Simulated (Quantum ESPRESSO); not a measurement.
# Dielectric function and optical constants of HfS2

Wanted: where HfS2 starts to absorb, how strongly, and its refractive index.

Method: DFT, PBE, plane waves with norm-conserving potentials (PseudoDojo), scalar-relativistic, independent-particle optical response without local fields and without the non-local commutator, in Quantum ESPRESSO 7.5.

## 1. Set-up

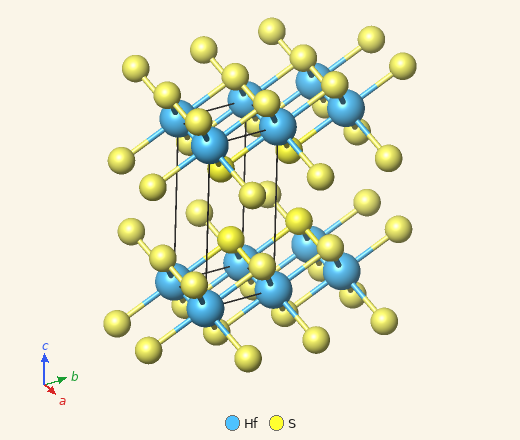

Start, viewed slightly off an axis; hafnium blue, sulfur yellow. 1×2×1 cells are drawn. Some periodic images of atoms are drawn too.

Coordinates:

```cif
data_structure
_symmetry_space_group_name_H-M 'P 1'
_symmetry_Int_Tables_number 1
_cell_length_a 3.6397
_cell_length_b 3.6397
_cell_length_c 6.0556
_cell_angle_alpha 90.000
_cell_angle_beta 90.000
_cell_angle_gamma 120.000
_cell_volume 69.47
loop_
_atom_site_label
_atom_site_type_symbol
_atom_site_fract_x
_atom_site_fract_y
_atom_site_fract_z
_atom_site_occupancy
Hf1 Hf 0.00000 0.00000 0.00000 1
S2 S 0.33333 0.66667 0.23605 1
S3 S 0.66667 0.33333 0.76395 1
```

## 2. Ground state

The self-consistent density comes first; it also tells whether there is a gap, which decides the occupations and the need for a Drude term.

This step: DFT, PBE, plane waves with norm-conserving potentials (PseudoDojo), scalar-relativistic, ground state (Quantum ESPRESSO 7.5).

Contents of scf.in:

```
&control
  calculation = 'scf'
  prefix = 'x'
  outdir = './tmp'
  pseudo_dir = './'
  verbosity = 'high'
/
&system
  ibrav = 0
  nat = 3
  ntyp = 2
  ecutwfc = 70
  occupations = 'smearing'
  smearing = 'fd'
  degauss = 0.003675
  nbnd = 16
/
&electrons
  conv_thr = 1e-09
  electron_maxstep = 100
/
ATOMIC_SPECIES
  Hf 1.0 Hf.upf
  S 1.0 S.upf
CELL_PARAMETERS angstrom
  3.639664179986 0.000000000000 0.000000000000
  -1.819832089993 3.152041641112 0.000000000000
  0.000000000000 0.000000000000 6.055562470000
ATOMIC_POSITIONS crystal
  Hf 0.000000000000 0.000000000000 0.000000000000
  S 0.333333333333 0.666666666667 0.236047950000
  S 0.666666666667 0.333333333333 0.763952050000
K_POINTS automatic
  7 7 4 0 0 0
```

On the command line:

```sh
> mpirun -n 4 pw.x -nk 4 -in scf.in
```

The program printed:

```text
for quantum simulation of materials; please cite

     using ibrav=0 with symmetry is DISCOURAGED, use correct ibrav instead

     G-vector sticks info
     --------------------
     sticks:   dense  smooth     PW     G-vecs:    dense   smooth      PW
     Sum         913     913    253                37153    37153    5697

     Using Slab Decomposition

     bravais-lattice index     =            0
     lattice parameter (alat)  =       6.8780  a.u.
     unit-cell volume          =     468.8181 (a.u.)^3
     number of atoms/cell      =            3
     number of atomic types    =            2
     number of electrons       =        24.00
     number of Kohn-Sham states=           16
     kinetic-energy cutoff     =      70.0000  Ry
     charge density cutoff     =     280.0000  Ry
     scf convergence threshold =      1.0E-09
     mixing beta               =       0.7000
     number of iterations used =            8  plain     mixing
     Exchange-correlation= PBE
                           (   1   4   3   4   0   0   0)

     celldm(1)=   6.877968  celldm(2)=   0.000000  celldm(3)=   0.000000
     celldm(4)=   0.000000  celldm(5)=   0.000000  celldm(6)=   0.000000

     crystal axes: (cart. coord. in units of alat)
               a(1) = (   1.000000   0.000000   0.000000 )
               a(2) = (  -0.500000   0.866025   0.000000 )
               a(3) = (   0.000000   0.000000   1.663770 )

     reciprocal axes: (cart. coord. in units 2 pi/alat)
               b(1) = (  1.000000  0.577350 -0.000000 )
               b(2) = (  0.000000  1.154701  0.000000 )
               b(3) = (  0.000000 -0.000000  0.601045 )

     ./Hf.upf
     Pseudo is Norm-conserving + core correction, Zval = 12.0
     Generated using ONCVPSP code by D. R. Hamann
     Using radial grid of 1656 points,  8 beta functions with:
                l(1) =   0
                l(2) =   0
                l(3) =   1
                l(4) =   1
                l(5) =   2
                l(6) =   2
                l(7) =   3
                l(8) =   3

     ./S.upf
     Pseudo is Norm-conserving + core correction, Zval =  6.0
     Generated using ONCVPSP code by D. R. Hamann
     Using radial grid of 1146 points,  6 beta functions with:
                l(1) =   0
                l(2) =   0
                l(3) =   1
                l(4) =   1
                l(5) =   2
                l(6) =   2

     atomic species   valence    mass     pseudopotential
     Hf               12.00     1.00000     Hf( 1.00)
     S                 6.00     1.00000     S ( 1.00)

     12 Sym. Ops., with inversion, found

                                    s                        frac. trans.

     [... symmetry matrices left out ...]
   Cartesian axes

     site n.     atom                  positions (alat units)
         1        Hf     tau(   1) = (   0.0000000   0.0000000   0.0000000  )
         2        S      tau(   2) = (  -0.0000000   0.5773503   0.3927294  )
         3        S      tau(   3) = (   0.5000000   0.2886751   1.2710402  )

   Crystallographic axes

     site n.     atom                  positions (cryst. coord.)
         1        Hf     tau(   1) = (  0.0000000  0.0000000  0.0000000  )
         2        S      tau(   2) = (  0.3333333  0.6666667  0.2360479  )
         3        S      tau(   3) = (  0.6666667  0.3333333  0.7639520  )

     number of k points=    28  Fermi-Dirac smearing, width (Ry)=  0.0037
                       cart. coord. in units 2pi/alat
        k(    1) = (   0.0000000   0.0000000   0.0000000), wk =   0.0102041
        k(    2) = (   0.0000000   0.0000000   0.1502612), wk =   0.0204082
        k(    3) = (   0.0000000   0.0000000  -0.3005224), wk =   0.0102041
        k(    4) = (   0.0000000   0.1649572   0.0000000), wk =   0.0612245
        k(    5) = (   0.0000000   0.1649572   0.1502612), wk =   0.0612245
        k(    6) = (   0.0000000   0.1649572  -0.3005224), wk =   0.0612245
        k(    7) = (   0.0000000   0.3299144   0.0000000), wk =   0.0612245
        k(    8) = (   0.0000000   0.3299144   0.1502612), wk =   0.0612245
        k(    9) = (   0.0000000   0.3299144  -0.3005224), wk =   0.0612245
        k(   10) = (   0.0000000   0.4948717   0.0000000), wk =   0.0612245
        k(   11) = (   0.0000000   0.4948717   0.1502612), wk =   0.0612245
        k(   12) = (   0.0000000   0.4948717  -0.3005224), wk =   0.0612245
        k(   13) = (   0.1428571   0.2474358   0.0000000), wk =   0.0612245
        k(   14) = (   0.1428571   0.2474358   0.1502612), wk =   0.1224490
        k(   15) = (   0.1428571   0.2474358  -0.3005224), wk =   0.0612245
        k(   16) = (   0.1428571   0.4123930   0.0000000), wk =   0.1224490
[...]
cryst. coord.
[...]
k(   21) = (   0.1428571   0.4285714  -0.5000000), wk =   0.0612245
        k(   22) = (   0.2857143   0.2857143   0.0000000), wk =   0.0612245
        k(   23) = (   0.2857143   0.2857143   0.2500000), wk =   0.1224490
        k(   24) = (   0.2857143   0.2857143  -0.5000000), wk =   0.0612245
        k(   25) = (   0.0000000   0.1428571  -0.2500000), wk =   0.0612245
        k(   26) = (   0.0000000   0.2857143  -0.2500000), wk =   0.0612245
        k(   27) = (   0.0000000   0.4285714  -0.2500000), wk =   0.0612245
        k(   28) = (  -0.1428571   0.4285714  -0.2500000), wk =   0.1224490

     Dense  grid:    37153 G-vectors     FFT dimensions: (  40,  40,  64)

     Initial potential from superposition of free atoms

     starting charge      23.9981, renormalised to      24.0000
     Starting wfcs are   18 randomized atomic wfcs

     Self-consistent Calculation

     iteration #  1     ecut=    70.00 Ry     beta= 0.70
     Davidson diagonalization with overlap

            63 MiB given to the printing process from OS
            36 MiB allocation reported by mallinfo(arena+hblkhd)
------------------
     ethr =  1.00E-02,  avg # of iterations =  3.5

     Threshold (ethr) on eigenvalues was too large:
     Diagonalizing with lowered threshold

     Davidson diagonalization with overlap

            69 MiB given to the printing process from OS
            36 MiB allocation reported by mallinfo(arena+hblkhd)
------------------
     ethr =  9.52E-04,  avg # of iterations =  1.1

     total energy              =    -157.23246389 Ry
     estimated scf accuracy    <       0.22248373 Ry

     iteration #  2     ecut=    70.00 Ry     beta= 0.70
     Davidson diagonalization with overlap

            79 MiB given to the printing process from OS
            50 MiB allocation reported by mallinfo(arena+hblkhd)
------------------
     ethr =  9.27E-04,  avg # of iterations =  3.3

     total energy              =    -157.24074713 Ry
     estimated scf accuracy    <       0.31522462 Ry

     iteration #  3     ecut=    70.00 Ry     beta= 0.70
     Davidson diagonalization with overlap

            80 MiB given to the printing process from OS
            51 MiB allocation reported by mallinfo(arena+hblkhd)
------------------
     ethr =  9.27E-04,  avg # of iterations =  2.3

     total energy              =    -157.31617423 Ry
     estimated scf accuracy    <       0.02646940 Ry

     iteration #  4     ecut=    70.00 Ry     beta= 0.70
     Davidson diagonalization with overlap

            81 MiB given to the printing process from OS
            53 MiB allocation reported by mallinfo(arena+hblkhd)
------------------
     ethr =  1.10E-04,  avg # of iterations =  2.0

     total energy              =    -157.32043190 Ry
     estimated scf accuracy    <       0.00105378 Ry

     iteration #  5     ecut=    70.00 Ry     beta= 0.70
     Davidson diagonalization with overlap

            82 MiB given to the printing process from OS
            54 MiB allocation reported by mallinfo(arena+hblkhd)
------------------
     ethr =  4.39E-06,  avg # of iterations =  6.1

     total energy              =    -157.32075256 Ry
     estimated scf accuracy    <       0.00020221 Ry

     iteration #  6     ecut=    70.00 Ry     beta= 0.70
     Davidson diagonalization with overlap

            83 MiB given to the printing process from OS
            55 MiB allocation reported by mallinfo(arena+hblkhd)
------------------
     ethr =  8.43E-07,  avg # of iterations =  2.0

     total energy              =    -157.32077505 Ry
     estimated scf accuracy    <       0.00001187 Ry

     iteration #  7     ecut=    70.00 Ry     beta= 0.70
     Davidson diagonalization with overlap

            84 MiB given to the printing process from OS
            56 MiB allocation reported by mallinfo(arena+hblkhd)
------------------
     ethr =  4.95E-08,  avg # of iterations =  4.0

     total energy              =    -157.32078033 Ry
     estimated scf accuracy    <       0.00000186 Ry

     iteration #  8     ecut=    70.00 Ry     beta= 0.70
     Davidson diagonalization with overlap

            86 MiB given to the printing process from OS
            57 MiB allocation reported by mallinfo(arena+hblkhd)
------------------
     ethr =  7.77E-09,  avg # of iterations =  2.1

     total energy              =    -157.32078078 Ry
     estimated scf accuracy    <       0.00000001 Ry

     iteration #  9     ecut=    70.00 Ry     beta= 0.70
     Davidson diagonalization with overlap

            86 MiB given to the printing process from OS
            58 MiB allocation reported by mallinfo(arena+hblkhd)
------------------
     ethr =  4.36E-11,  avg # of iterations =  4.4

     total energy              =    -157.32078079 Ry
     estimated scf accuracy    <       0.00000003 Ry

     iteration # 10     ecut=    70.00 Ry     beta= 0.70
     Davidson diagonalization with overlap

            87 MiB given to the printing process from OS
            59 MiB allocation reported by mallinfo(arena+hblkhd)
------------------
     ethr =  4.36E-11,  avg # of iterations =  3.0

     End of self-consistent calculation

          k = 0.0000 0.0000 0.0000 (  4597 PWs)   bands (ev):

   -55.2795 -23.9251 -23.8154 -23.8154  -6.2703  -4.6163   2.1841   3.9702
     3.9702   6.6558   6.6789   6.6789   8.7638   8.7638   9.4456  12.2460

     occupation numbers
     1.0000   1.0000   1.0000   1.0000   1.0000   1.0000   1.0000   1.0000
     1.0000   1.0000   1.0000   1.0000   0.0000   0.0000   0.0000   0.0000

          k = 0.0000 0.0000 0.1503 (  4602 PWs)   bands (ev):

   -55.2795 -23.9252 -23.8154 -23.8154  -6.1974  -4.7478   2.5559   3.9830
     3.9830   5.9178   6.6344   6.6344   8.7490   8.7490   9.6133  12.4571

     occupation numbers
     1.0000   1.0000   1.0000   1.0000   1.0000   1.0000   1.0000   1.0000
     1.0000   1.0000   1.0000   1.0000   0.0000   0.0000   0.0000   0.0000

          k = 0.0000 0.0000-0.3005 (  4614 PWs)   bands (ev):

   -55.2795 -23.9253 -23.8154 -23.8154  -6.1114  -4.8901   3.0778   3.9960
     3.9960   5.1266   6.5905   6.5905   8.7340   8.7340   9.6952  12.6196

     occupation numbers
     1.0000   1.0000   1.0000   1.0000   1.0000   1.0000   1.0000   1.0000
     1.0000   1.0000   1.0000   1.0000   0.0000   0.0000   0.0000   0.0000

     [... further k points left out ...]

     the Fermi energy is     7.3319 ev

!    total energy              =    -157.32078080 Ry
     estimated scf accuracy    <          5.4E-10 Ry
     smearing contrib. (-TS)   =      -0.00000003 Ry
     internal energy E=F+TS    =    -157.32078077 Ry

     The total energy is F=E-TS. E is the sum of the following terms:
     one-electron contribution =     -59.99815580 Ry
     hartree contribution      =      37.04918807 Ry
     xc contribution           =     -41.25507256 Ry
     ewald contribution        =     -93.11674047 Ry

     convergence has been achieved in  10 iterations

     XML data file, charge density, pseudopotentials, collected wavefunctions

                                        0.00s GPU  (     322 calls)

=------------------------------------------------------------------------------=
   JOB DONE.
=------------------------------------------------------------------------------=
```

Run time: 8.6 s. Hardware: 4 MPI ranks of Arm Neoverse V2, shared host; peak memory 0.09 GiB.

This step gave:

```
total energy           : -157.3 Ry
gap on the k-mesh      : 1.256 eV
direct gap on the mesh : 1.941 eV
```

There is a gap, 1.26 eV on this mesh (points off the mesh can give less), so no carriers' term is needed.

[end of part 1 of 3]

[Machine, clock, banner and «Message from routine» lines are left out of the logs.]

[Logs are printed without paths, hosts, clocks, repeated set-up lines and the standing remarks that a program may print on its own settings, such as how far it seeks lower states.]

[Hosts, paths, dates, database ids (printed as entryN), source tags and the programs' standing remarks are cut or masked in the printed files.]
